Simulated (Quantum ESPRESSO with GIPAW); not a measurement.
# PNO: ³¹P shift tensor and powder pattern

PNO (space group P3₂, No. 145). The magnetic shielding tensors come from a GIPAW calculation (PBEsol, Quantum ESPRESSO), after the atoms had been relaxed in the given cell. The plot shows what the P site would give in a powder that doesn't spin, from the shielding tensor alone; couplings to other nuclei are left out, and 2.1 ppm of broadening is added. No reference line is used, so all values count from the isotropic shift.

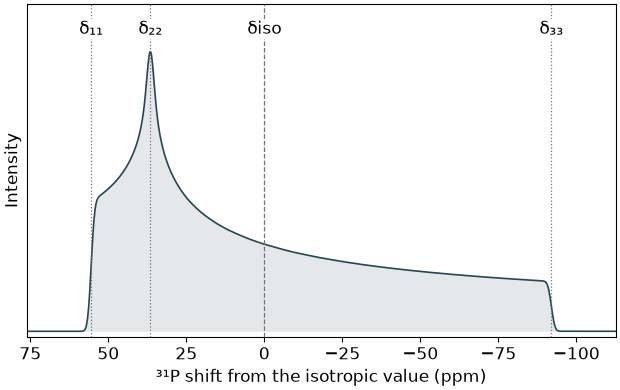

**At which shifts do the tensor's principal values lie?** 55.5, 36.5 and −92.0 ppm: the two ends and the peak between them.

**Where would the line stand under fast magic-angle spinning?** At zero, their mean.

**How large is the span?** 147.5 ppm.

Each P atom has two O and two N at 1.57 to 1.62 Å. Whether PNO takes this structure at room conditions isn't tested here.

Measured cost of this study's runs, whether or not they are used above (PBEsol, PNO, 9 atoms, k-mesh 4×4×3, cutoff 55 Ry), all on 4 MPI ranks of Arm Neoverse V1, shared host:

| program | run | wall time |
| --- | --- | --- |
| Quantum ESPRESSO | SCF | 46 s |
| Quantum ESPRESSO's gipaw.x | NMR shieldings | 3.9 min |

Each time is that of one step. Some steps read the files of earlier runs, which need not all be listed here.

[This study's Quantum ESPRESSO runs used a patched development version (8.0dev).]
